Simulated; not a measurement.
# V_C (−1) in a 64-atom cell of SiC (F-43m)

Aim: the structure, spin and electronic states of V_C in SiC (F-43m) with charge −1. The model is a cell of 64 host atoms with 1 C taken out.

Calculated with an electronic-structure code; plane-wave PAW DFT, r2SCAN; relaxation and single points of a defect supercell at fixed charge in a uniform background.

### 1. The starting structure

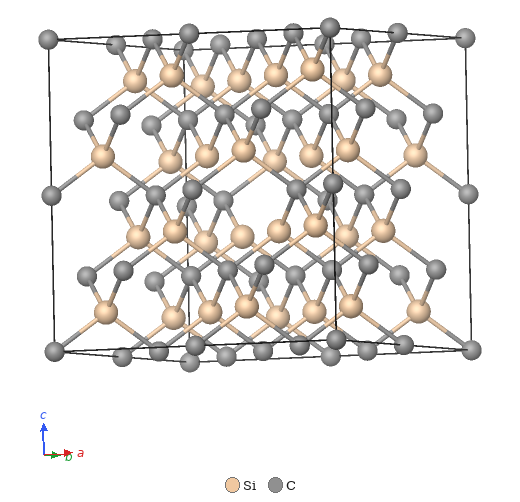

The starting structure, seen slightly off an axis (silicon light orange, carbon grey). Bonds to atoms that aren't drawn are left out. Some periodic images of atoms are drawn too.

The cell holds 63 atoms: 32 Si and 31 C. Its edges and angles: a = 8.713 Å, b = 8.713 Å, c = 8.713 Å, α = 90.0°, β = 90.0°, γ = 90.0°. It derives from SiC (space group F-43m). Nearest the centre at fractional (0.375, 0.375, 0.375): Si11 at 1.89 Å, Si18 at 1.89 Å, Si56 at 1.89 Å, Si33 at 1.89 Å, C30 at 3.08 Å, C22 at 3.08 Å, C14 at 3.08 Å, C13 at 3.08 Å. The cell carries charge −1.

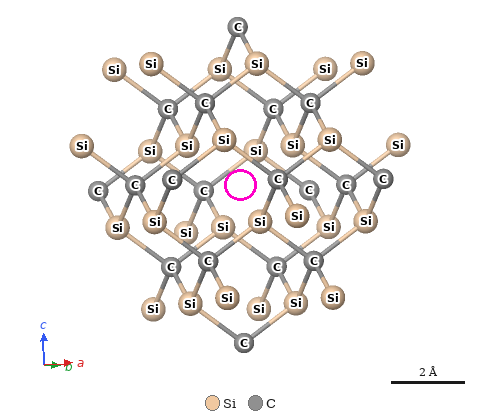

The atoms within 5 Å of the centre. A ring marks the centre wherever it is empty.

Known beforehand: the electronic dielectric constant, 7.06, and the static one, 10.43, computed on the host (DFPT, PBEsol, on the r2SCAN cell), and a cell off the functional's own equilibrium shifts the ionic part.

The cell's shortest repeat is 8.7 Å.

The total moment is held at 1 μB.

### 2. Geometry, r2SCAN

Random displacements of about 0.05 Å break the site symmetry at the start, so that the relaxation can reach a distorted minimum if there is one. Forces are taken at one point at (¼, ¼, ¼). The cell holds 1 electron more than the neutral one, with a uniform background that keeps it neutral on the whole. The electron count is odd, so at least one spin is unpaired; this run locks the moment at 1 μB.

File qm1_M1.relax/input.yaml:

```yaml
crystal:
  lattice:
    - [8.71318497, 0.0, 0.0]
    - [0.0, 0.0, -8.71318497]
    - [0.0, 8.71318497, 0.0]
  atoms:
    - { symbol: Si, position: [0.0, 0.0, 0.0] }
    - { symbol: Si, position: [0.0, 0.25, 0.25] }
    - { symbol: Si, position: [0.25, 0.0, 0.25] }
    - { symbol: Si, position: [0.25, 0.25, 0.0] }
    - { symbol: C, position: [0.125, 0.125, 0.375] }
    - { symbol: C, position: [0.125, 0.375, 0.125] }
    - { symbol: C, position: [0.375, 0.125, 0.125] }
    - { symbol: Si, position: [0.0, 0.0, 0.5] }
    - { symbol: Si, position: [0.0, 0.25, 0.75] }
    - { symbol: Si, position: [0.25, 0.0, 0.75] }
    - { symbol: Si, position: [0.25, 0.25, 0.5] }
    - { symbol: C, position: [0.125, 0.125, 0.875] }
    - { symbol: C, position: [0.125, 0.375, 0.625] }
    - { symbol: C, position: [0.375, 0.125, 0.625] }
    - { symbol: C, position: [0.375, 0.375, 0.875] }
    - { symbol: Si, position: [0.0, 0.5, 0.0] }
    - { symbol: Si, position: [0.0, 0.75, 0.25] }
    - { symbol: Si, position: [0.25, 0.5, 0.25] }
    - { symbol: Si, position: [0.25, 0.75, 0.0] }
    - { symbol: C, position: [0.125, 0.625, 0.375] }
    - { symbol: C, position: [0.125, 0.875, 0.125] }
    - { symbol: C, position: [0.375, 0.625, 0.125] }
    - { symbol: C, position: [0.375, 0.875, 0.375] }
    - { symbol: Si, position: [0.0, 0.5, 0.5] }
    - { symbol: Si, position: [0.0, 0.75, 0.75] }
    - { symbol: Si, position: [0.25, 0.5, 0.75] }
    - { symbol: Si, position: [0.25, 0.75, 0.5] }
    - { symbol: C, position: [0.125, 0.625, 0.875] }
    - { symbol: C, position: [0.125, 0.875, 0.625] }
    - { symbol: C, position: [0.375, 0.625, 0.625] }
    - { symbol: C, position: [0.375, 0.875, 0.875] }
    - { symbol: Si, position: [0.5, 0.0, 0.0] }
    - { symbol: Si, position: [0.5, 0.25, 0.25] }
    - { symbol: Si, position: [0.75, 0.0, 0.25] }
    - { symbol: Si, position: [0.75, 0.25, 0.0] }
    - { symbol: C, position: [0.625, 0.125, 0.375] }
    - { symbol: C, position: [0.625, 0.375, 0.125] }
    - { symbol: C, position: [0.875, 0.125, 0.125] }
    - { symbol: C, position: [0.875, 0.375, 0.375] }
    - { symbol: Si, position: [0.5, 0.0, 0.5] }
    - { symbol: Si, position: [0.5, 0.25, 0.75] }
    - { symbol: Si, position: [0.75, 0.0, 0.75] }
    - { symbol: Si, position: [0.75, 0.25, 0.5] }
    - { symbol: C, position: [0.625, 0.125, 0.875] }
    - { symbol: C, position: [0.625, 0.375, 0.625] }
    - { symbol: C, position: [0.875, 0.125, 0.625] }
    - { symbol: C, position: [0.875, 0.375, 0.875] }
    - { symbol: Si, position: [0.5, 0.5, 0.0] }
    - { symbol: Si, position: [0.5, 0.75, 0.25] }
    - { symbol: Si, position: [0.75, 0.5, 0.25] }
    - { symbol: Si, position: [0.75, 0.75, 0.0] }
    - { symbol: C, position: [0.625, 0.625, 0.375] }
    - { symbol: C, position: [0.625, 0.875, 0.125] }
    - { symbol: C, position: [0.875, 0.625, 0.125] }
    - { symbol: C, position: [0.875, 0.875, 0.375] }
    - { symbol: Si, position: [0.5, 0.5, 0.5] }
    - { symbol: Si, position: [0.5, 0.75, 0.75] }
    - { symbol: Si, position: [0.75, 0.5, 0.75] }
    - { symbol: Si, position: [0.75, 0.75, 0.5] }
    - { symbol: C, position: [0.625, 0.625, 0.875] }
    - { symbol: C, position: [0.625, 0.875, 0.625] }
    - { symbol: C, position: [0.875, 0.625, 0.625] }
    - { symbol: C, position: [0.875, 0.875, 0.875] }
  host:
    repeats: [2, 2, 2]
    atoms:
      - { symbol: Si, position: [0.0, 0.0, 0.0] }
      - { symbol: Si, position: [0.0, 0.5, 0.5] }
      # ... 6 more atoms of the perfect host
total_charge: -1
basis:
  ecutwfc: 500
  xc_grid: 2
hamiltonian:
  xc: r2scan
  pseudopotentials: { kind: paw, paw: { folder: soft_1 } }
kpoints:
  mp_grid: { grid: [1, 1, 1], shift: [0.25, 0.25, 0.25] }
magnetization:
  spin_polarized: true
  initial_magnetization: 1
  spin_locking: { lock_magnetization: hard }
scf:
  occupations: { method: fixed }
  max_iter: 80
output:
  forces: true
  charged_corrections:
    epsilon: 7.06
    static_epsilon: 10.43
    defect_position: [0.375, 0.375, 0.375]
relax:
  f_tol: 0.02
  max_steps: 80
  random_displacement: { amplitude: 0.05, seed: 3979 }
checkpoint:
  write: "../qm1_M1.relax.run"
  compress: false
  write_wavefunctions: true
  write_every: 100000
```

Command:

```bash
> dft run input.yaml --threads 4 --pin off --max-ram 7536MiB --backend cpu --events-out ev --progress --plain --runs-dir out
```

Numbers of over 12 decimals in the logs are rounded to 6 here.

Log:

```text
[... repeated set-up lines and file paths are left out, and long positions are rounded to six places ...]
Warning: This run holds its total moment fixed (magnetization.spin_locking.lock_magnetization: hard) and mixes its density by anderson or broyden (scf.mixing.algorithm, typed or taken by auto). [...]
Engine: dft, aarch64-unknown-linux-gnu
Pseudopotentials: kind: paw
Pseudopotential: Si, paw, valence charge 4, recommended cutoff 500 eV (meta_gga), soft_1/Si.paw
Pseudopotential: C, paw, valence charge 4, recommended cutoff 500 eV (meta_gga), soft_1/C.paw
Functional definition: r2SCAN
  parameter k0 = 0.174
  parameter k1 = 0.065
  parameter a1 = 4.9479
  exchange = r2scan_x(k0 = k0, k1 = k1, a1 = a1)
  correlation = r2scan_c
Crystal: 63 atoms, lattice volume = 661.501 Å³
Basis set: ecut = 500 eV, 16831 PW (Γ), exchange–correlation on 128×128×128 points (8 copies of the dense FFT grid, shifted against one another)
Bands: 190, of which v1, the nominal top of the filled ones, is band 127 counted from 1 (126 counted from 0)
Symmetry: 1 space group operations
k-points: 1
Non-local potential: Si, projectors of the file, l = 0: 2, l = 1: 2, l = 2: 1
Non-local potential: C, projectors of the file, l = 0: 2, l = 1: 2, l = 2: 1
PAW form: soft (Blöchl's): semilocal exchange-correlation on the pseudo side does not see the compensation charge
PAW frozen core: Si, regenerated for the run's functional (the file was generated under x = pbe(κ = 0.804, μ = 0.219515), c = pbe(β = 0.066725))
PAW frozen core: C, regenerated for the run's functional (the file was generated under x = pbe(κ = 0.804, μ = 0.219515), c = pbe(β = 0.066725))
PAW one-centre angular grid: Si, 302 points (default); XC on 160 Gauss nodes
PAW one-centre angular grid: C, 302 points (default); XC on 219 of its mesh's 2255 points in the sphere
Initial density: superposition of atomic densities (chi_scale 0.1, normalization cell)
Starting moments: Σ|m| = 1 μB on 63 of 63 sites
Initial wavefunctions: pseudopotential atomic-orbital guess
Functional: x = r2scan, c = r2scan; τ floored in thin density (d = 2e-4 eV/Å³)
SCF iter   1: F=—  HF=-28293.496332 eV  |F-HF|=—  |Δ(HF+E_count)|=         —  Δρ=7.07e-2 (↑6.98e-2 ↓7.07e-2)  dr2=1.65e2  dr2_τ=4.33e0  dr2_m=9.81e-3  M=1.000 μB ∫|m|=1.001 μB  β_m=1.20  ethr=3.10e-3  ⟨swp⟩=5.0  Hψ=1322  notcnv=0  defer=118
preconditioner: auto → Resta (q_TF=auto, 2.324 Å⁻¹)  ε∞=3.9  [insulator: Δε(μ)=0.084 eV  Ē_g=13.545 eV  n_scr=146 (ndim 8)  ℏωp=23.0 eV  f_vac=0.000  ε∞_Penn≈3.9]
spin=Collinear: Resta preconditioning applied to the charge; magnetization (m = ρ↑ − ρ↓) channel mixes plain (no charge-response kernel on spin).
SCF iter   2: F=—  HF=-28261.525458 eV  |F-HF|=—  |Δ(HF+E_count)|=    3.20e1  Δρ=4.09e-2 (↑4.09e-2 ↓4.08e-2)  dr2=5.31e1  dr2_τ=2.18e-1  dr2_m=5.23e-3  M=1.000 μB ∫|m|=1.142 μB  β_m=1.20  ethr=3.10e-3  ⟨swp⟩=3.0  Hψ=662  notcnv=0  defer=121  κ⁻¹=1.0e0(r=1)
SCF iter   3: F=—  HF=-28251.569437 eV  |F-HF|=—  |Δ(HF+E_count)|=    9.96e0  Δρ=1.59e-2 (↑1.59e-2 ↓1.57e-2)  dr2=4.90e0  dr2_τ=1.99e-2  dr2_m=2.98e-3  M=1.000 μB ∫|m|=1.383 μB  β_m=1.20  ethr=3.10e-3  ⟨swp⟩=3.0  Hψ=662  notcnv=0  defer=121  κ⁻¹=6.0e-2(r=2)
SCF iter   4: F=—  HF=-28251.988323 eV  |F-HF|=—  |Δ(HF+E_count)|=   4.19e-1  Δρ=1.04e-2 (↑1.04e-2 ↓1.04e-2)  dr2=1.73e0  dr2_τ=8.57e-3  dr2_m=5.04e-3  M=1.000 μB ∫|m|=1.701 μB  β_m=1.20  ethr=1.94e-3  ⟨swp⟩=3.0  Hψ=591  notcnv=0  defer=123  κ⁻¹=5.6e-3(r=3)
SCF iter   5: F=—  HF=-28252.358010 eV  |F-HF|=—  |Δ(HF+E_count)|=   3.70e-1  Δρ=2.79e-3 (↑2.66e-3 ↓2.79e-3)  dr2=1.99e-1  dr2_τ=7.06e-4  dr2_m=1.77e-3  M=1.000 μB ∫|m|=2.321 μB  β_m=1.20  ethr=6.84e-4  ⟨swp⟩=3.0  Hψ=466  notcnv=0  defer=123  κ⁻¹=3.5e-4(r=4)
SCF iter   6: F=—  HF=-28252.374366 eV  |F-HF|=—  |Δ(HF+E_count)|=   1.64e-2  Δρ=1.05e-3 (↑1.03e-3 ↓1.05e-3)  dr2=3.26e-2  dr2_τ=1.92e-4  dr2_m=3.36e-4  M=1.000 μB ∫|m|=2.270 μB  β_m=1.20  ethr=7.88e-5  ⟨swp⟩=3.0  Hψ=461  notcnv=0  defer=123  κ⁻¹=2.6e-4(r=5)
SCF iter   7: F=—  HF=-28252.379752 eV  |F-HF|=—  |Δ(HF+E_count)|=   5.39e-3  Δρ=5.73e-4 (↑5.51e-4 ↓5.73e-4)  dr2=8.93e-3  dr2_τ=3.03e-5  dr2_m=1.24e-4  M=1.000 μB ∫|m|=2.240 μB  β_m=1.20  ethr=1.29e-5  ⟨swp⟩=3.0  Hψ=461  notcnv=0  defer=123  κ⁻¹=4.6e-5(r=6)
SCF iter   8: F=—  HF=-28252.382466 eV  |F-HF|=—  |Δ(HF+E_count)|=   2.71e-3  Δρ=2.68e-4 (↑2.51e-4 ↓2.68e-4)  dr2=1.52e-3  dr2_τ=7.83e-6  dr2_m=2.01e-5  M=1.000 μB ∫|m|=2.233 μB  β_m=1.20  ethr=3.53e-6  ⟨swp⟩=3.0  Hψ=607  notcnv=0  defer=123  κ⁻¹=6.3e-6(r=7)
SCF iter   9: F=—  HF=-28252.382887 eV  |F-HF|=—  |Δ(HF+E_count)|=   4.21e-4  Δρ=1.80e-4 (↑1.66e-4 ↓1.80e-4)  dr2=6.40e-4  dr2_τ=2.70e-6  dr2_m=8.51e-6  M=1.000 μB ∫|m|=2.234 μB  β_m=1.20  ethr=5.99e-7  ⟨swp⟩=2.5  Hψ=524  notcnv=0  defer=123  κ⁻¹=2.5e-6(r=8)
SCF iter  10: F=—  HF=-28252.383123 eV  |F-HF|=—  |Δ(HF+E_count)|=   2.36e-4  Δρ=5.75e-5 (↑5.32e-5 ↓5.75e-5)  dr2=8.10e-5  dr2_τ=1.66e-7  dr2_m=2.37e-6  M=1.000 μB ∫|m|=2.230 μB  β_m=1.20  ethr=2.53e-7  ⟨swp⟩=3.0  Hψ=526  notcnv=0  defer=123  κ⁻¹=5.6e-7(r=8)
SCF iter  11: F=—  HF=-28252.383160 eV  |F-HF|=—  |Δ(HF+E_count)|=   3.68e-5  Δρ=3.47e-5 (↑3.14e-5 ↓3.47e-5)  dr2=3.01e-5  dr2_τ=5.83e-8  dr2_m=4.42e-7  M=1.000 μB ∫|m|=2.231 μB  β_m=1.20  ethr=3.20e-8  ⟨swp⟩=3.0  Hψ=511  notcnv=0  defer=123  κ⁻¹=4.0e-6(r=8)
SCF iter  12: F=—  HF=-28252.383172 eV  |F-HF|=—  |Δ(HF+E_count)|=   1.20e-5  Δρ=1.60e-5 (↑1.60e-5 ↓1.60e-5)  dr2=6.83e-6  dr2_τ=1.93e-8  dr2_m=1.57e-7  M=1.000 μB ∫|m|=2.233 μB  β_m=1.20  ethr=3.95e-9  ⟨swp⟩=3.0  Hψ=1291  notcnv=0  κ⁻¹=1.6e-6(r=8)
SCF iter  13: F=—  HF=-28252.383175 eV  |F-HF|=—  |Δ(HF+E_count)|=   2.93e-6  Δρ=1.02e-5 (↑1.02e-5 ↓9.06e-6)  dr2=1.96e-6  dr2_τ=8.24e-9  dr2_m=7.57e-8  M=1.000 μB ∫|m|=2.233 μB  β_m=1.20  ethr=2.70e-9  ⟨swp⟩=4.5  Hψ=1083  notcnv=0  κ⁻¹=9.3e-6(r=8)
SCF iter  14: F=-28252.383177 eV  HF=-28252.383177 eV  |F-HF|=1.64e-7  |Δ(HF+E_count)|=   1.55e-6  Δρ=5.48e-6 (↑5.48e-6 ↓5.08e-6)  dr2=5.50e-7  dr2_τ=2.21e-9  dr2_m=3.52e-8  M=1.000 μB ∫|m|=2.233 μB  ethr=7.77e-10  ⟨swp⟩=4.0  Hψ=1030  notcnv=0
SCF 1 converged in 14 iterations: F = -28252.383177 eV  dr2 = 5.50e-7
  greatest PAW one-centre occupation: 0.671 electrons in one spin orbital (limit 2), on the C atom at site 30 (counted from 0), in its partial waves of l = 0
relax step   1: F+E_penalty+E_count = -28252.38317690 eV  Δ(F+E_penalty+E_count) = +0.000e0 eV  max|allowed force component| = 2.152e0 eV/Å  Δτ_max = 0.0000 Å  (14 SCF iters, dr2 threshold 1.00e-5 eV, accepted)
[... the SCF cycles and remarks between the steps are left out from here to the last step ...]
[...]
relax step  17: F+E_penalty+E_count = -28254.63076259 eV  Δ(F+E_penalty+E_count) = -7.002e-4 eV  max|allowed force component| = 1.925e-2 eV/Å  Δτ_max = 0.0067 Å  (6 SCF iters, dr2 threshold 3.54e-6 eV, accepted)
iter 1 solved again at ethr=2.11e-10 eV; its pass at ethr=3.10e-3 eV (dr2=5.33e-7 eV) is discarded
SCF iter   1: F=—  HF=-28254.630763 eV  |F-HF|=—  |Δ(HF+E_count)|=         —  Δρ=4.46e-6 (↑4.46e-6 ↓4.34e-6)  dr2=5.33e-7  dr2_τ=1.39e-9  dr2_m=7.39e-9  M=1.000 μB ∫|m|=1.229 μB  β_m=1.20  ethr=2.11e-10  ⟨swp⟩=1.0  Hψ=884  notcnv=0  defer=123
SCF iter   2: F=—  HF=-28254.630763 eV  |F-HF|=—  |Δ(HF+E_count)|=   7.09e-8  Δρ=3.32e-6 (↑3.32e-6 ↓3.22e-6)  dr2=3.03e-7  dr2_τ=7.21e-10  dr2_m=9.03e-10  M=1.000 μB ∫|m|=1.229 μB  β_m=1.20  ethr=2.11e-10  ⟨swp⟩=2.0  Hψ=453  notcnv=0  defer=123  κ⁻¹=1.0e0(r=1)
SCF iter   3: F=—  HF=-28254.630763 eV  |F-HF|=—  |Δ(HF+E_count)|=   8.42e-8  Δρ=1.08e-6 (↑1.03e-6 ↓1.08e-6)  dr2=2.77e-8  dr2_τ=1.10e-10  dr2_m=1.29e-9  M=1.000 μB ∫|m|=1.229 μB  β_m=1.20  ethr=3.95e-11  ⟨swp⟩=3.0  Hψ=1134  notcnv=0  κ⁻¹=3.8e-2(r=2)
SCF iter   4: F=—  HF=-28254.630763 eV  |F-HF|=—  |Δ(HF+E_count)|=   1.40e-8  Δρ=5.71e-7 (↑5.71e-7 ↓5.54e-7)  dr2=1.07e-8  dr2_τ=2.61e-11  dr2_m=2.53e-10  M=1.000 μB ∫|m|=1.229 μB  β_m=1.20  ethr=1.09e-11  ⟨swp⟩=3.5  Hψ=833  notcnv=0  κ⁻¹=1.2e-2(r=3)
SCF iter   5: F=-28254.630763 eV  HF=-28254.630763 eV  |F-HF|=1.02e-10  |Δ(HF+E_count)|=   5.52e-9  Δρ=2.70e-7 (↑2.58e-7 ↓2.70e-7)  dr2=2.41e-9  dr2_τ=5.50e-12  dr2_m=1.44e-11  M=1.000 μB ∫|m|=1.229 μB  ethr=4.24e-12  ⟨swp⟩=4.0  Hψ=853  notcnv=0
SCF 18 converged in 5 iterations: F = -28254.630763 eV  dr2 = 2.41e-9
relax step  18: F+E_penalty+E_count = -28254.63076274 eV  Δ(F+E_penalty+E_count) = -1.514e-7 eV  max|allowed force component| = 1.928e-2 eV/Å  Δτ_max = 0.0000 Å  (5 SCF iters, accepted)
NSCF: frozen V_eff on 1 k-points
the band table was solved once a step of the walk had ended and its energy, with any forces and stress, was formed, with the checks that follow a solve (2118 applications of the Hamiltonian). They found nothing against the state; [...]
iter 1 solved again at ethr=1.00e-12 eV; its pass at ethr=3.10e-3 eV (dr2=2.44e-9 eV) is discarded
SCF iter   1: F=—  HF=-28254.630763 eV  |F-HF|=—  |Δ(HF+E_count)|=         —  Δρ=2.70e-7 (↑2.59e-7 ↓2.70e-7)  dr2=2.40e-9  dr2_τ=5.50e-12  dr2_m=1.44e-11  M=1.000 μB ∫|m|=1.229 μB  β_m=1.20  ethr=1.00e-12  ⟨swp⟩=2.0  Hψ=1295  notcnv=0
SCF iter   2: F=-28254.630763 eV  HF=-28254.630763 eV  |F-HF|=1.56e-10  |Δ(HF+E_count)|=  2.62e-10  Δρ=2.05e-7 (↑1.91e-7 ↓2.05e-7)  dr2=1.35e-9  dr2_τ=2.05e-12  dr2_m=2.60e-12  M=1.000 μB ∫|m|=1.229 μB  ethr=1.00e-12  ⟨swp⟩=2.0  Hψ=579  notcnv=0
SCF 19 converged in 2 iterations: F = -28254.630763 eV  dr2 = 1.35e-9
NSCF: frozen V_eff on 1 k-points
the band table was solved once a step of the walk had ended and its energy, with any forces and stress, was formed, with the checks that follow a solve (1346 applications of the Hamiltonian). They found nothing against the state; [...]
SCF converged after 2 iterations
Stability not checked: this state was not tested for a lower state beside it, because the mixer in use, unlike msr1, does not test its closes by its own steps (another_mixer; see scf.mixing.algorithm and scf.lower_state_search)
Magnetization: 1.0000 μB (127.0000 up, 126.0000 down)
Absolute magnetization: 1.2342 μB (∫|ρ↑−ρ↓|, with the PAW one-centre terms)
Spin contamination: 0.0124 ħ² per cell (⟨S²⟩ above its minimum at these occupations)
Per-site moments (μB) at R_I (Å): [(0.000121377, 0.777528), (0.000279021, 0.775046), (8.330735099769508e-5, 0.774074), [... 60 left out ...]
Free energy (F): -28254.630763 eV
Harris-Foulkes:  -28254.630763 eV  (|F-HF|=1.56e-10)
Internal energy: -28254.630763 eV  (E = F + TS)
E sigma→0 (E₀):  -28254.630763 eV
Fermi energy:    10.905875 (↑ 10.905875, ↓ 10.732327) eV
--- Per-component energies (eV) ---
  E_band       = 792.575861
  E_kinetic    = 4196.620085
  E_local      = -3052.259377  (includes V_loc(G=0)·N_el)
  E_nonlocal   = 1387.961988
  E_hartree    = 1046.798595
  E_xc         = -3204.688210
  E_vxc        = -3713.931986  (∫ρ·V_xc dr)
  E_paw        = -19735.779476  (= ΣΔE_a)
  E_vpaw       = -292.139198  (= ΣTr[D̂ρ^β])
  E_aug_tail   = 0.000468  (compensation charges beyond the density's cutoff)
  E_vtau       = 172.726650  (kinetic-family band-sum trace: ∫τ·v_τ [+ j·A + Jᵃ·Aᵃ] dr)
  E_ewald      = -8890.070987
  E_core_change = -3.213850  (= ΣΔE_core)
  E_smearing   = -0.000000  (= −TS)
  E_closure    = 0.000000  (closes the sum)
  E_deformation_potential = -17.893307  (in the stress; not in F)
  Σ components = -28254.630763   (vs F -28254.630763, Δ=0.00e0)
--- Forces (eV/Å), atoms counted from 1 ---
  atom   1  Si     0.00125974     0.00367194    -0.00361524
  atom   2  Si    -0.00672270    -0.00367427    -0.00656935
  [... 2 atoms left out ...]
  atom   5  C      0.00251895    -0.00352212     0.00007322
  atom   6  C      0.00350412    -0.00216392    -0.00497605
  [... 4 atoms left out ...]
  atom  11  Si     0.01137920    -0.00549214    -0.01779783
  [... 1 atom left out ...]
  atom  13  C     -0.00272518     0.00001601     0.00307080
  atom  14  C      0.00764444     0.00405457    -0.01133266
  [... 3 atoms left out ...]
  atom  18  Si     0.00211236     0.00575040     0.01069967
  [... 3 atoms left out ...]
  atom  22  C     -0.00307416     0.01123223     0.00204407
  [... 7 atoms left out ...]
  atom  30  C     -0.00567589     0.00166609     0.00347917
  [... 2 atoms left out ...]
  atom  33  Si     0.01923692     0.01051293    -0.00892590
  [... 22 atoms left out ...]
  atom  56  Si    -0.00420062    -0.00132391     0.01635362
  [... 7 atoms left out ...]
  max |Σ_I F_I| component: 2.73e-3 eV/Å
--- Charged-cell corrections in eV (Makov–Payne, q = -1.000 e, ε = 10.430) ---
  F (periodic)     = -28254.630763  (uncorrected; the corrections below are reported, never added to it)
  E_corr1          = +0.224784  (monopole, q²α_M/2εL)
  F Makov-Payne    = -28254.405979  (F + E_corr1; no measured alignment; for a localised charge, not one spread in a band: unchecked)
  no potential alignment in this run, which stands beside a crystal: run the host's input off dft write-host-input, and read the two finished runs by dft place-levels (neither reads a slab, a wire or a sheet, whose cell leaves a vacuum)
--- Band table (eV) ---
  k-point 0 ↑: bands = ["-6.6076", "-5.8241", "-5.8016", "-5.7074", [... 182 left out ...] "17.8442", "17.8728", "17.9363", "17.9539"]
  k-point 0 ↓: bands = ["-6.5948", "-5.8055", "-5.7947", "-5.6927", [... 182 left out ...] "17.8729", "17.9045", "17.9657", "17.9738"]
--- Relaxed structure (18 steps of the walk, 16 accepted, 0 SCFs on fresh bases) ---
  F+E_penalty+E_count = -28254.63076274 eV   max|allowed force component| = 1.928e-2 eV/Å
  atoms:
    - { symbol: Si, position: [-0.000300, 0.001683, -0.000217] }
    - { symbol: Si, position: [0.001051, 0.250992, 0.250320] }
    [... 2 atoms left out ...]
    - { symbol: C, position: [0.122543, 0.121638, 0.372823] }
    - { symbol: C, position: [0.125970, 0.376694, 0.125920] }
    [... 4 atoms left out ...]
    - { symbol: Si, position: [0.269580, 0.241412, 0.479478] }
    [... 1 atom left out ...]
    - { symbol: C, position: [0.135062, 0.374224, 0.615053] }
    - { symbol: C, position: [0.377929, 0.122724, 0.626722] }
    [... 3 atoms left out ...]
    - { symbol: Si, position: [0.255910, 0.503967, 0.254048] }
    [... 3 atoms left out ...]
    - { symbol: C, position: [0.375817, 0.629353, 0.123282] }
    [... 7 atoms left out ...]
    - { symbol: C, position: [0.375598, 0.629614, 0.627500] }
    [... 2 atoms left out ...]
    - { symbol: Si, position: [0.477417, 0.243794, 0.270421] }
    [... 22 atoms left out ...]
    - { symbol: Si, position: [0.495546, 0.504274, 0.494953] }
    [... 7 atoms left out ...]
```

It took 6.6 min on 4 threads of Arm Neoverse V1, shared host; peak memory 2.1 GiB; 26 min of CPU time.

(Continued in part 2 of 2.)

[Logs are printed without paths, hosts, clocks, repeated set-up lines and the standing remarks that a program may print on its own settings, such as how far it seeks lower states.]

[Hosts, paths, dates, database ids (printed as entryN), source tags and the programs' standing remarks are cut or masked in the printed files.]

[A defect's name tells the site on which it was built; relaxed atoms can leave that site.]

[For some hosts the program warned that the k-mesh of the response run may be too coarse for force constants and the static dielectric constant; such warnings are not shown here.]
